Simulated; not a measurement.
# H2O (water) at RPA@PBE0/aug-cc-pVTZ

What is the vertical electron affinity of H2O (water) at RPA@PBE0/aug-cc-pVTZ? 

The calculation is run with an electronic-structure code.

24 further runs of the same task are left out: 24 set aside as unsound or not needed.

**What is known from experiment.**

The water molecule has been measured as vapour, isolated in solid neon, and enclosed singly in $\mathrm{C_{60}}$, where the cage alters its properties.

Infrared absorption of solid $\mathrm{H_2O@C_{60}}$ at 5 K puts the bending fundamental $\nu_2$ at $1569.2\ \mathrm{cm^{-1}}$ for ortho and $1571.0\ \mathrm{cm^{-1}}$ for para water, and the symmetric stretch $\nu_1$ at $3573.2$ and $3573.7\ \mathrm{cm^{-1}}$ respectively [2]. The antisymmetric stretch $\nu_3$, an average of two rovibrational lines, is $3659.6\ \mathrm{cm^{-1}}$ [2]. Combination bands lie at $5205.2$ ($\nu_2+\nu_3$), $6716.6$ ($2\nu_2+\nu_3$, 10 K) and $7065.8\ \mathrm{cm^{-1}}$ ($\nu_1+\nu_3$) [2]. The overtones $2\nu_2$, $3105.5\ \mathrm{cm^{-1}}$ at 10 K, and $2\nu_1$, $7027.0\ \mathrm{cm^{-1}}$, are estimates from para lines less their rotational energy [2]. Relative to free water, the cage lowers the bend and its overtone by 1.6% and the other frequencies by about 2.4% [2]. In solid neon at 6.5 K, a water band in the bending region appears at $1595.9\ \mathrm{cm^{-1}}$ [3]. Anharmonicity places the fundamentals of free water below its harmonic wavenumbers, by roughly $180\ \mathrm{cm^{-1}}$ for the stretches and $50\ \mathrm{cm^{-1}}$ for the bend, and the cage shift is additional.

The caged molecule also absorbs at $110\ \mathrm{cm^{-1}}$ through quantised motion of its centre of mass [2]. Fitted ground-state rotational constants, which absorb translation–rotation coupling, are $A=24.15\pm0.17$, $B=15.3\pm0.8$ and $C=8.48\pm0.07\ \mathrm{cm^{-1}}$ [2]. The dipole moment is $0.50\pm0.05$ D from infrared intensities, against $0.51\pm0.05$ D from earlier dielectric measurements [2]. Both are about a quarter of the free-molecule value, a reduction ascribed to the opposing dipole induced in the cage [2].

For $\mathrm{H_2{}^{17}O}$ vapour at 0.1–0.3 Pa, Lamb-dip spectroscopy gives $216698971.73\pm0.02$ MHz for the $1_{11}\leftarrow0_{00}$ line of the $(200)\leftarrow(000)$ overtone, with hyperfine structure removed [4]. This is a single rovibrational line, not the band origin. The $^{17}\mathrm{O}$ quadrupole coupling constants in the excited (200) state are $\chi_{aa}=-8.86\pm0.09$ and $\chi_{bb}=-1.86\pm0.14$ MHz, with $3\sigma$ uncertainties [4].

Electron impact gives an appearance energy of $12.6\pm0.5$ eV for $\mathrm{H_2O^+}$, measured on residual water from a copper carboxylate sample [5]. Emission from excited $\mathrm{H_2O^+}$ in high bending levels begins at $15.8\pm0.3$ eV, compared with an earlier $15.0\pm0.5$ eV [1]; these are not lowest ionisation energies.

Dissociation to $\mathrm{OH}(A\,^2\Sigma^+)$ has an emission threshold of $9.4\pm0.3$ eV, just above the thermochemical minimum, while an earlier measurement gave $9.0\pm0.3$ eV [1]. The two agree within their uncertainties. Balmer-$\alpha$ emission from the hydrogen fragment starts at $17.74\pm0.3$ eV, and emission from $\mathrm{OH^+}(A\,^3\Pi)$ at about $23.0\pm0.3$ eV [1]. The latter exceeds its thermochemical minimum by more than 1 eV, so it is better read as an onset of detectable emission than as a reaction energy.

Sources

[1] "Diagnostics of collisions between electrons and water molecules in near-ultraviolet and visible wavelengths" (2019, arXiv:1909.08878)
[2] "Infrared spectroscopy of endohedral water in C$_{60}$" (2021, arXiv:2102.06389)
[3] "Separate silicate and carbonaceous solids formed from mixed atomic and molecular species diffusing in neon ice" (2020, arXiv:2002.10728)
[4] "Hyperfine-Resolved Near-Infrared Spectra of H217O" (2021, doi:10.1021/acs.jpca.1c05681)
[5] "Electron interaction with copper(II) carboxylate compounds" (2018, doi:10.3762/bjnano.9.38)

The runs below aren't set against these values.

**1. The molecule**

H2O: 3 atoms, total charge 0, spin state singlet. As SMILES, `O`. The shape is that of a PBE0-D4/def2-TZVP optimisation.

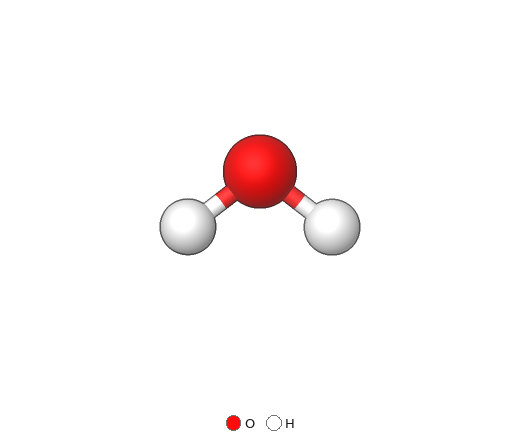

Viewed from a chosen angle; oxygen red, hydrogen white.

**2. The energy at RPA@PBE0/aug-cc-pVTZ**

Input file in.yaml:

```yaml
crystal:
  periodic: [false, false, false]
  atoms:
    - {symbol: O, position_ang: [-0.302700, 0.200200, -0.140600]}
    - {symbol: H, position_ang: [0.466500, 0.548400, 0.315300]}
    - {symbol: H, position_ang: [-0.163800, -0.748600, -0.174700]}
basis:
  gaussian:
    orbitals: aug-cc-pVTZ
hamiltonian:
  xc: {name: PBE0}
total_charge: 0
correlation:
  method: rpa
  frozen_orbitals: {H: 0, O: 1}
accuracy: high
```

On the command line:

```bash
dft run in.yaml --threads 1 --pin off --max-ram 3480MiB --events-out events.jsonl --progress --plain --runs-dir runs
```

Output:

```text
Warning: RAYON_NUM_THREADS=1 ignored (pool sized by the plan → 1); use --threads N
Functional definition: PBE0
  name "PBE0"
  parameter a = 0.25
  parameter kappa = 0.804
  parameter beta = 0.06672455060314922
  exchange = (1 - a)*pbe_x(kappa = kappa, mu = beta*pi^2/3) + a*exact_x
  correlation = pbe_c(beta = beta)
1351 factors; integrals over basis functions are off by at most 2.9e-9 eV
mean field evaluation 1: about -2074.2531 eV, gradient 5.2e1 eV
mean field evaluation 2: about -2074.2534 eV, gradient 5.2e1 eV
mean field evaluation 4: about -2078.3847 eV, gradient 3.3e0 eV
mean field evaluation 8: about -2078.4056 eV, gradient 5.8e-2 eV
mean field evaluation 16: about -2078.4056 eV, gradient 6.5e-8 eV
mean field -2078.40558071 eV, -76.3799962972 hartree, gradient 7.0e-8 eV, S^2 0.000000; 0 other end points of the search recorded, 0 dependent functions left out
1 core orbitals not correlated: weight in the atoms' cores, before any rotation towards them, 1.000 or more for the frozen orbitals, at most 0.000 for the correlated occupied ones
reference -2069.59306348 eV, -76.0561422624 hartree; 4, 4 occupied and 87, 87 virtual orbitals, 1351 factors
Total energy: -2080.03746055 eV, -76.4399667753 hartree
```

It took 2.6 s on 1 thread of Arm Neoverse V2, shared host; peak memory 0.2 GiB.

**3. The doublet anion, same level**

Input file run.yaml:

```yaml
crystal:
  periodic: [false, false, false]
  atoms:
    - {symbol: O, position_ang: [-0.302700, 0.200200, -0.140600]}
    - {symbol: H, position_ang: [0.466500, 0.548400, 0.315300]}
    - {symbol: H, position_ang: [-0.163800, -0.748600, -0.174700]}
basis:
  gaussian: {orbitals: aug-cc-pVTZ}
total_charge: -1
hamiltonian: {xc: pbe0}
correlation: {method: rpa, frozen_orbitals: {H: 0, O: 1}}
magnetization: {spin_polarized: true, initial_magnetization: 1}
accuracy: high
```

On the command line:

```bash
dft run run.yaml --threads 1 --pin off --max-ram 3480MiB --events-out events.jsonl --progress --plain --runs-dir runs
```

Output, cut to the lines that bear on the results:

```text
Warning: RAYON_NUM_THREADS=1 ignored (pool sized by the plan → 1); use --threads N
[... 2 set-up lines as earlier in the session ...]
[...]
1351 factors; integrals over basis functions are off by at most 2.9e-9 eV
[...]
mean field -2077.92437684 eV, -76.3623123813 hartree, gradient 5.2e-8 eV, S^2 0.750086; 4 other end points of the search recorded, 0 dependent functions left out
1 core orbitals not correlated: weight in the atoms' cores, before any rotation towards them, 1.000 or more for the frozen orbitals, at most 0.000 for the correlated occupied ones
reference -2068.77619688 eV, -76.0261229684 hartree; 5, 4 occupied and 86, 87 virtual orbitals, 1351 factors
Total energy: -2079.56808523 eV, -76.4227175505 hartree
```

Run time: 17 s. Hardware: 1 thread of Arm Neoverse V2, shared host; peak memory 0.25 GiB.

**4. Summary of results**

Level: RPA@PBE0/aug-cc-pVTZ, 1 core orbital frozen.

| quantity | value |
| --- | --- |
| singlet H2O: total energy | -76.43997 Eh |
| singlet H2O: RPA correlation energy (valence) | -383.8 mEh |
| doublet anion: total energy | -76.42272 Eh |
| doublet anion: RPA correlation energy (valence) | -396.6 mEh |
| doublet anion: ⟨S²⟩ of the reference determinant | 0.750 |
| vertical electron affinity (to the doublet anion) | -0.469 eV |

What this shows: The anion lies 0.47 eV (45.3 kJ/mol) above the neutral: the electron isn't bound at this level, and such a value depends on the basis.
